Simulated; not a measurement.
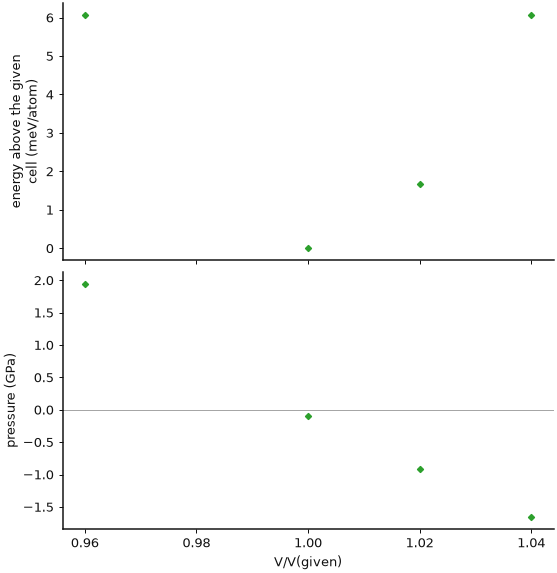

The plot gives the computed energy above the given cell and pressure against V/V(given) for InSb, space group Pmmn (No. 59).

Cell as given: a = 5.776 Å, b = 5.780 Å, c = 3.304 Å, α = 90.00°, β = 90.00°, γ = 90.00°; 4 atoms.

How it was computed, with an electronic-structure code: plane-wave density functional theory, PAW datasets, Gaussian smearing 0.05 eV: equation of state, the given zero-pressure cell scaled in volume with shape and atoms relaxed. Level: BLYP with D3(BJ), no spin polarisation. The state reached is without moments.

```json
{"setting": "exact exchange fraction", "value": "0"}
{"setting": "fraction rule", "value": "fixed"}
{"setting": "exchange screening", "value": "0 1/Å"}
{"setting": "wave cutoff", "value": "420 eV"}
{"setting": "k mesh", "value": "4×4×8"}
```

V(given) is 27.57 Å³/atom.

The point at V/V(given) 0.98 is left out of the plot. What does the calculation give there?

```csv
V/V(given),energy above the given cell (meV/atom),pressure (GPa)
0.98,1.30,0.87
```

Keep in mind: no spin-orbit coupling, which matters for these elements.

Cost: 5 of the runs behind this (inputs of 4 atoms) took 8.7 to 12 s of wall time each (median 11 s), on 4 threads of Arm Neoverse V1. Launch command: `dft run input.yaml --threads 4 --pin off --max-ram 8192MiB --backend cpu --events-out ev --progress --plain --runs-dir out`. The hosts were shared, so the times are rough. The program was a development build.
